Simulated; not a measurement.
# Pb: electron–phonon coupling and the meshes behind it

Lead (Pb, space group Fm3̄m, No. 225), with a = 5.031 Å. Computed with PBE. λ is the coupling constant of electrons and phonons, and the mesh of the coupling is the one on which the scattering of electrons was summed.

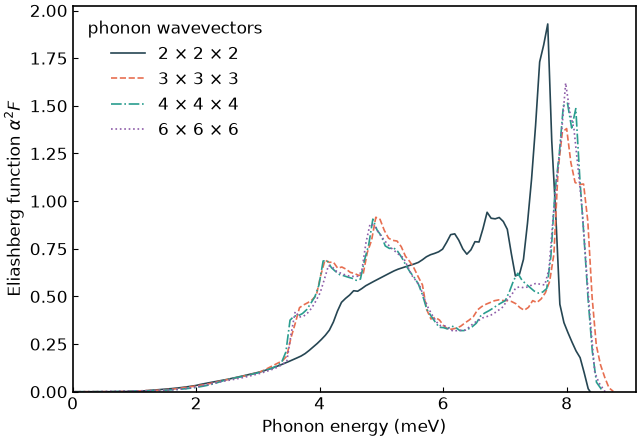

| phonon wavevectors | k-points | mesh of the coupling | λ | resistivity at 300 K (μΩ cm) |
| --- | --- | --- | --- | --- |
| 2 × 2 × 2 | 8 × 8 × 8 | 12 × 12 × 12 | 1.159 | 13.2 |
| 3 × 3 × 3 | 9 × 9 × 9 | 16 × 16 × 16 | 1.172 | 13.8 |
| 4 × 4 × 4 | 16 × 16 × 16 | 24 × 24 × 24 | 1.154 | 13.7 |
| 6 × 6 × 6 | 18 × 18 × 18 | 36 × 36 × 36 | 1.139 | 13.5 |

From the coarsest to the finest set of meshes λ goes from 1.159 to 1.139; the last step changes it by 1.3 %. The meshes of electrons and phonons grow together, so the change belongs to both. How far the last value still is from that of endlessly fine meshes can't be read off these runs.

Spin–orbit coupling is left out; with Pb in the crystal it can change these values noticeably.

Measured cost of the runs behind these results (DFPT phonons and electron-phonon coupling, PBE, Pb, 1 atom, cutoff 420 eV), all on 1 × NVIDIA GB200 (shared by up to 2 runs) with 16 threads of Arm Neoverse V2, shared host:

| k-mesh | q-mesh | dense mesh | wall time |
| --- | --- | --- | --- |
| 8×8×8 | 2×2×2 | 12×12×12 | 9.4 s |
| 9×9×9 | 3×3×3 | 16×16×16 | 14 s |
| 16×16×16 | 4×4×4 | 24×24×24 | 34 s |
| 18×18×18 | 6×6×6 | 36×36×36 | 2.4 min |
